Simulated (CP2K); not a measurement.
# C2H5N (N-methylmethanimine) at revPBE-D3(BJ)/TZV2P-MOLOPT-PBE-GTH (core potential)

Aim: the energy change on altering one bond length of C2H5N (N-methylmethanimine) at revPBE-D3(BJ)/TZV2P-MOLOPT-PBE-GTH (core potential), from 2 runs. 

Program for the calculation: CP2K 2026.2.

**Measured values to compare with.**

NIST CCCBDB quotes, for the gas: dipole moment 1.53 D.

How close the calculation comes is told below.

## 1. The structure to begin with

C2H5N has 8 atoms, charge 0, and is taken as a singlet. As SMILES, `C=NC`. Geometry: relaxed at PBE0-D4/def2-TZVP.

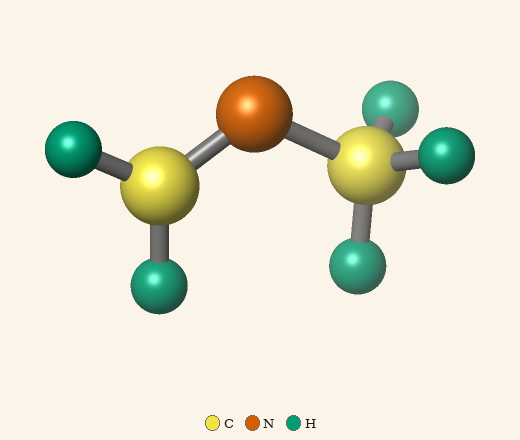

The structure, seen from a chosen angle (carbon yellow, nitrogen orange, hydrogen teal).

## 2. The energy at revPBE-D3(BJ)/TZV2P-MOLOPT-PBE-GTH (core potential)

run.inp

```
&GLOBAL
 PROJECT run
 RUN_TYPE ENERGY
 PRINT_LEVEL MEDIUM
&END GLOBAL
&FORCE_EVAL
 METHOD QUICKSTEP
 &DFT
  BASIS_SET_FILE_NAME BASIS_MOLOPT_UZH
  POTENTIAL_FILE_NAME POTENTIAL_UZH
  ! Quickstep
  &QS
   METHOD GPW
   EPS_DEFAULT 1.0E-10
  &END QS
  &MGRID
   CUTOFF 400
   REL_CUTOFF 50
   NGRIDS 4
  &END MGRID
  ! no periodic images
  &POISSON
   PERIODIC NONE
   POISSON_SOLVER WAVELET
  &END POISSON
  ! self-consistent field
  &SCF
   SCF_GUESS ATOMIC
   EPS_SCF 1.0E-06
   MAX_SCF 50
   &OT
    MINIMIZER DIIS
    PRECONDITIONER FULL_SINGLE_INVERSE
   &END OT
   &OUTER_SCF
    EPS_SCF 1.0E-06
    MAX_SCF 5
   &END OUTER_SCF
  &END SCF
  &XC
   &XC_FUNCTIONAL
    &PBE
     PARAMETRIZATION REVPBE
    &END PBE
   &END XC_FUNCTIONAL
   &VDW_POTENTIAL
    POTENTIAL_TYPE PAIR_POTENTIAL
    &PAIR_POTENTIAL
     TYPE DFTD3(BJ)
     PARAMETER_FILE_NAME dftd3.dat
     REFERENCE_FUNCTIONAL revPBE
     R_CUTOFF 15
    &END PAIR_POTENTIAL
   &END VDW_POTENTIAL
  &END XC
  &PRINT
   &MOMENTS
    PERIODIC F
    REFERENCE COM
    MAX_MOMENT 1
   &END MOMENTS
   &MO_CUBES
    NLUMO 5
    NHOMO -1
    WRITE_CUBE F
   &END MO_CUBES
   &HIRSHFELD OFF
   &END HIRSHFELD
  &END PRINT
 &END DFT
 &SUBSYS
  &CELL
   ABC 13 13 13
   PERIODIC NONE
  &END CELL
  &COORD
   C     -0.710300     0.748600    -0.789300
   N      0.446000     0.313400    -0.558400
   C      0.623700    -0.564000     0.568100
   H     -1.585200     0.492200    -0.173900
   H     -0.872600     1.413800    -1.636900
   H     -0.302900    -0.759200     1.127700
   H      1.036200    -1.514100     0.218000
   H      1.365100    -0.130600     1.244700
  &END COORD
  &TOPOLOGY
   &CENTER_COORDINATES
   &END CENTER_COORDINATES
  &END TOPOLOGY
  &KIND C
   BASIS_SET TZV2P-MOLOPT-PBE-GTH-q4
   POTENTIAL GTH-PBE-q4
  &END KIND
  &KIND N
   BASIS_SET TZV2P-MOLOPT-PBE-GTH-q5
   POTENTIAL GTH-PBE-q5
  &END KIND
  &KIND H
   BASIS_SET TZV2P-MOLOPT-PBE-GTH-q1
   POTENTIAL GTH-PBE-q1
  &END KIND
 &END SUBSYS
&END FORCE_EVAL
```

On the command line:

```sh
OMP_NUM_THREADS=1 cp2k.psmp -i run.inp > run.out 2>&1
```

The program printed, cut to the lines that bear on the results:

```text
CP2K| version string:                                       CP2K version 2026.2
[...]
 GLOBAL| Method name                                                        CP2K
[...]
 GLOBAL| Run type                                                         ENERGY
[...]
 DFT| Spin restricted Kohn-Sham (RKS) calculation                            RKS
 DFT| Multiplicity                                                             1
[...]
 DFT| Charge                                                                   0
[...]
 FUNCTIONAL| PBE:
[...]
 QS| Method:                                                                 GPW
[...]
 QS| Density cutoff [a.u.]:                                                200.0
[...]
 QS| Relative density cutoff [a.u.]:                                        25.0
[...]
                             - Atoms:                                          8
[...]
                             - Spherical basis functions:                    157
[...]
 Number of electrons:                                                         18
[...]
     1 OT DIIS     0.80E-01    3.9     0.13486147       -21.8369043950 -2.18E+01
[...]
    33 OT DIIS     0.80E-01    3.4     0.00000093       -24.3168307743 -2.96E-10
  *** SCF run converged in    33 steps ***
[...]
  Overlap energy of the core charge distribution:               0.00000205059530
  Self energy of the core charge distribution:                -58.54246032186245
  Core Hamiltonian energy:                                     18.20667356789797
  Hartree energy:                                              23.86953777205837
  Exchange-correlation energy:                                 -7.83963810529838
  Dispersion energy:                                           -0.01094573764394
  Total energy:                                               -24.31683077425312
[...]
                     Mulliken Population Analysis
 #  Atom  Element  Kind  Atomic population                           Net charge
       1     C        1          3.718419                              0.281581
       2     N        2          5.476207                             -0.476207
       3     C        1          3.717571                              0.282429
       4     H        3          1.057441                             -0.057441
       5     H        3          0.982464                              0.017536
       6     H        3          1.065886                             -0.065886
       7     H        3          0.991003                              0.008997
       8     H        3          0.991010                              0.008990
 # Total charge                             18.000000                 -0.000000
[...]
  Dipole moment [Debye]
    X= -0.1112326E+01 Y= -0.3588417E+00 Z=  0.8216482E+00  Total=      1.4286853
[...]
 HOMO - LUMO gap [eV] :    4.464409
 ENERGY| Total FORCE_EVAL ( QS ) energy [hartree]            -24.316830774253123
[...]
```

Wall time 1.9 min (1 thread of Arm Neoverse V1, shared host); peak memory 1.4 GiB.

## 3. The distorted shape, same level

molecule.xyz

```xyz
8

C     -0.579027     0.787071    -0.881637
N      0.577273     0.351871    -0.650737
C      0.754973    -0.525529     0.475763
H     -1.585200     0.492200    -0.173900
H     -0.741327     1.452271    -1.729237
H     -0.171627    -0.720729     1.035363
H      1.167473    -1.475629     0.125663
H      1.496373    -0.092129     1.152363
```

qs.inp

```
&GLOBAL
   PROJECT qs
   RUN_TYPE ENERGY
   PRINT_LEVEL MEDIUM
&END GLOBAL

&FORCE_EVAL
   METHOD QUICKSTEP
   &DFT
      BASIS_SET_FILE_NAME BASIS_MOLOPT_UZH
      POTENTIAL_FILE_NAME POTENTIAL_UZH
      CHARGE 0
      MULTIPLICITY 1
      &QS
         METHOD GPW
         EPS_DEFAULT 1.0E-10
      &END QS
      &MGRID
         CUTOFF 400
         REL_CUTOFF 50
         NGRIDS 4
      &END MGRID
      &POISSON
         PERIODIC NONE
         POISSON_SOLVER WAVELET
      &END POISSON
      &SCF
         SCF_GUESS ATOMIC
         EPS_SCF 1.0E-06
         MAX_SCF 40
         &OT ON
            MINIMIZER DIIS
            PRECONDITIONER FULL_ALL
         &END OT
         &OUTER_SCF
            EPS_SCF 1.0E-06
            MAX_SCF 5
         &END OUTER_SCF
      &END SCF
      &XC
         &XC_FUNCTIONAL
            &PBE
               PARAMETRIZATION REVPBE
            &END PBE
         &END XC_FUNCTIONAL
         &VDW_POTENTIAL
            POTENTIAL_TYPE PAIR_POTENTIAL
            &PAIR_POTENTIAL
               TYPE DFTD3(BJ)
               PARAMETER_FILE_NAME dftd3.dat
               REFERENCE_FUNCTIONAL revPBE
               R_CUTOFF 15
            &END PAIR_POTENTIAL
         &END VDW_POTENTIAL
      &END XC
      &PRINT
         &MOMENTS
            PERIODIC F
            REFERENCE COM
            MAX_MOMENT 1
         &END MOMENTS
         &MO_CUBES
            NLUMO 5
            NHOMO -1
            WRITE_CUBE F
         &END MO_CUBES
         &HIRSHFELD OFF
         &END HIRSHFELD
      &END PRINT
   &END DFT
   &SUBSYS
      &CELL
         ABC [angstrom] 13.1 13.1 13.1
         PERIODIC NONE
      &END CELL
      &TOPOLOGY
         COORD_FILE_NAME molecule.xyz
         COORD_FILE_FORMAT XYZ
         &CENTER_COORDINATES
         &END CENTER_COORDINATES
      &END TOPOLOGY
      &KIND C
         BASIS_SET TZV2P-MOLOPT-PBE-GTH-q4
         POTENTIAL GTH-PBE-q4
      &END KIND
      &KIND N
         BASIS_SET TZV2P-MOLOPT-PBE-GTH-q5
         POTENTIAL GTH-PBE-q5
      &END KIND
      &KIND H
         BASIS_SET TZV2P-MOLOPT-PBE-GTH-q1
         POTENTIAL GTH-PBE-q1
      &END KIND
   &END SUBSYS
&END FORCE_EVAL
```

On the command line:

```sh
OMP_NUM_THREADS=1 cp2k.psmp qs.inp > qs.out
```

The program printed, cut to the lines that bear on the results:

```text
CP2K| version string:                                       CP2K version 2026.2
[...]
 GLOBAL| Method name                                                        CP2K
[...]
 GLOBAL| Run type                                                         ENERGY
[...]
 DFT| Spin restricted Kohn-Sham (RKS) calculation                            RKS
 DFT| Multiplicity                                                             1
[...]
 DFT| Charge                                                                   0
[...]
 FUNCTIONAL| PBE:
[...]
 QS| Method:                                                                 GPW
[...]
 QS| Density cutoff [a.u.]:                                                200.0
[...]
 QS| Relative density cutoff [a.u.]:                                        25.0
[...]
                             - Atoms:                                          8
[...]
                             - Spherical basis functions:                    157
[...]
 Number of electrons:                                                         18
[...]
     1 OT DIIS     0.15E+00    3.9     0.15746785       -21.9430553589 -2.19E+01
[...]
    25 OT DIIS     0.15E+00    3.3     0.00000090       -24.3069123750 -9.05E-11
  *** SCF run converged in    25 steps ***
[...]
  Overlap energy of the core charge distribution:               0.00000180696205
  Self energy of the core charge distribution:                -58.54246032186245
  Core Hamiltonian energy:                                     18.05981753935272
  Hartree energy:                                              23.97524292671388
  Exchange-correlation energy:                                 -7.78858932833312
  Dispersion energy:                                           -0.01092499783328
  Total energy:                                               -24.30691237500020
[...]
  Dipole moment [Debye]
    X= -0.8888523E+00 Y= -0.3451751E+00 Z=  0.7343082E+00  Total=      1.2035002
[...]
 WARNING : did not converge in ot_eigensolver
 number of iterations          299  exceeded maximum
 current gradient / target gradient   1.5577697089699401E-004  /    1.0000000000000001E-005
[...]
 HOMO - LUMO gap [eV] :    4.565135
 ENERGY| Total FORCE_EVAL ( QS ) energy [hartree]            -24.306912375000202
[...]
```

Run time: 89 s. Hardware: 1 thread of Arm Neoverse V1, shared host; peak memory 1.4 GiB.

## 4. Results

At revPBE-D3(BJ)/TZV2P-MOLOPT-PBE-GTH (core potential):

| quantity | value |
| --- | --- |
| first shape: total energy | -24.31683 Eh |
| first shape: dipole moment | 1.43 D |
| first shape: HOMO energy | -5.78 eV |
| first shape: LUMO energy | -1.31 eV |
| first shape: HOMO–LUMO gap | 4.46 eV |
| first shape: dispersion energy | -28.74 kJ/mol |
| distorted shape: total energy | -24.30691 Eh |
| distorted shape: dipole moment | 1.20 D |
| distorted shape: HOMO energy | -5.90 eV |
| distorted shape: LUMO energy | -1.34 eV |
| distorted shape: HOMO–LUMO gap | 4.57 eV |
| distorted shape: dispersion energy | -28.68 kJ/mol |
| energy change with the C1–H4 bond stretched from 1.100 to 1.265 Å | 0.270 eV |

With the C1–H4 bond stretched from 1.100 to 1.265 Å the energy rises by 0.27 eV (6.2 kcal/mol). The first shape isn't relaxed at this level, so the change isn't measured from a minimum. The measured dipole moment is 1.53 D (NIST CCCBDB); the computed value is 0.10 D (7 %) too low.
